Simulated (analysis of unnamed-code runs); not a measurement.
# Configuration coordinates: V_F in NaF

An F vacancy (V_F) in NaF (Fm3̄m), in a supercell of 54 atoms, PBEsol. The upper curve is the defect before it captures an electron that waits at the conduction-band edge, the lower one after the capture. Points are runs on the straight line between the two relaxed structures, lines harmonic fits.

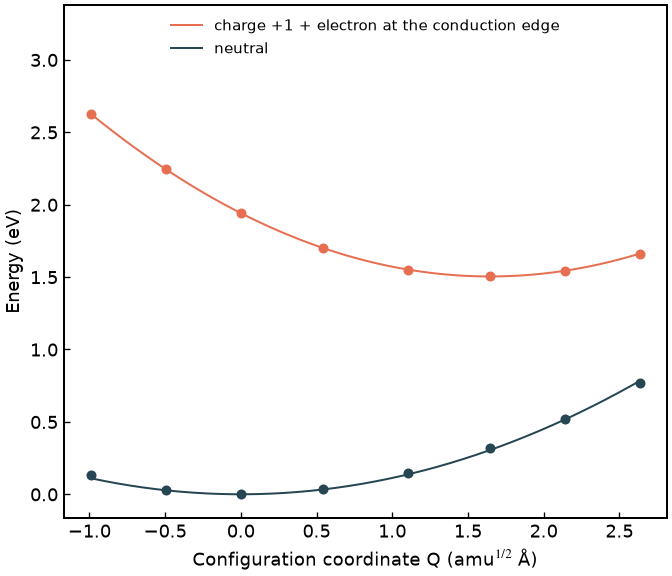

The two minima lie 1.65 amu¹ᐟ² Å apart, and the upper one is 1.50 eV higher. That 1.50 eV is the energy set free when the electron is captured; PBEsol makes gaps too small as a rule, so the true one is probably larger. The fitted curves don't cross, so no thermal barrier can be read off; the rate hangs on how far the vibrational states of the two overlap. The curvatures amount to vibrations of 31 meV below and 37 meV above; with the relaxation energies of 0.32 and 0.44 eV this gives Huang–Rhys factors of 10.3 and 11.9. One effective coordinate stands for all vibrations here.

Values given without a source come from calculations.

Wall times in the study that this comes from, which may hold more runs than are used here, all on 4 threads of Arm Neoverse V2, shared host:

| run | level | formula | atoms | charge | k-mesh | cutoff | runs | wall time |
| --- | --- | --- | --- | --- | --- | --- | --- | --- |
| relaxation of atoms | PBEsol, spin-polarised | Na27F26 | 53 | 0 | 1×1×1 | 420 eV | 1 | 35 s |
| relaxation of atoms | PBEsol | Na27F26 | 53 | +1 | 1×1×1 | 420 eV | 1 | 18 s |
| write-host-input (post-processing) | PBEsol | NaF | 2 | 0 | – | – | 2 | 0.25 to 0.3 s each |
| SCF | PBEsol | NaF | 2 | 0 | 3×3×3 | 420 eV | 1 | 0.25 s |
| SCF and fields at the nuclei, from a saved state | PBEsol, spin-polarised | Na27F26 | 53 | 0 | 1×1×1 | 420 eV | 1 | 13 s |
| SCF, from a saved state | PBEsol | Na27F26 | 53 | +1 | 1×1×1 | 420 eV | 9 | 2.9 to 6.5 s each |
| SCF, from a saved state | PBEsol, spin-polarised | Na27F26 | 53 | 0 | 1×1×1 | 420 eV | 9 | 5.2 to 14 s each |
| SCF and bands | PBEsol | NaF | 2 | 0 | 3×3×3 | 420 eV | 1 | 0.5 s |
| place-levels (post-processing) | PBEsol | Na27F26 | 53 | 0 | – | – | 1 | 0.18 s |

Each time is that of one step. Some steps read the files of earlier runs, which need not all be listed here.
